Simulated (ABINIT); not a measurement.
# Band structure of WO₃

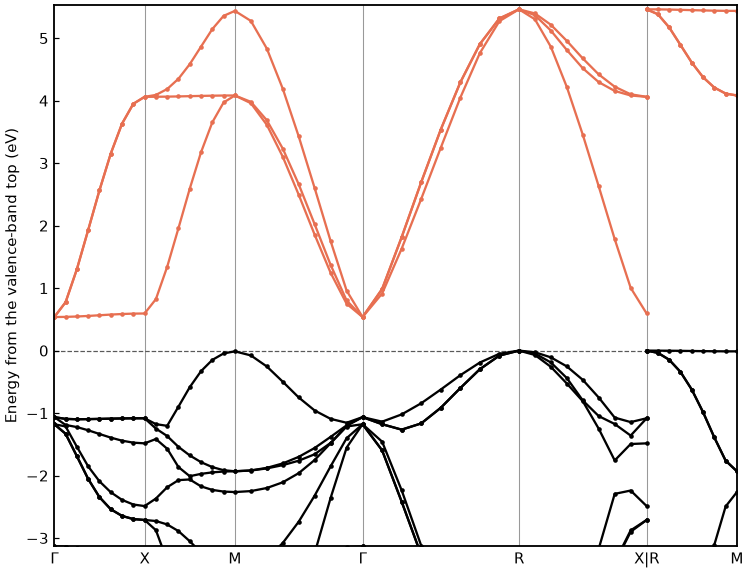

WO₃ (space group Pm3̄m, No. 221); a = 3.806 Å. These bands were taken from an LDA calculation by ABINIT (a plane-wave cutoff of 980 eV). Dots are the computed points. Zero is the top of the valence band.

On the lines shown, the highest filled state is at R, the lowest empty one at Γ. That makes an indirect gap of 0.54 eV. Vertical transitions start at 1.60 eV, at Γ. Another maximum, at M, lies only 12 meV lower. The run leaves out spin–orbit coupling, which for W splits and shifts bands noticeably. The structure is taken as given: this run doesn't tell whether it is the form that the compound takes at room conditions.

| point | highest filled (eV) | lowest empty (eV) | difference (eV) |
| --- | --- | --- | --- |
| Γ | −1.06 | 0.54 | 1.60 |
| X | −1.08 | 0.59 | 1.68 |
| M | −0.01 | 4.08 | 4.09 |
| R | 0.00 | 5.46 | 5.46 |

Measured cost of this study's runs, whether or not they are used above (ABINIT, LDA, WO3, 4 atoms, cutoff 36 Ha), all on 8 MPI ranks of Arm Neoverse N1, shared host:

| run | k-mesh | wall time |
| --- | --- | --- |
| SCF | 6×6×6 | 21 s |
| bands | – | 27 s |

Each time is that of one step. Some steps read the files of earlier runs, which need not all be listed here.
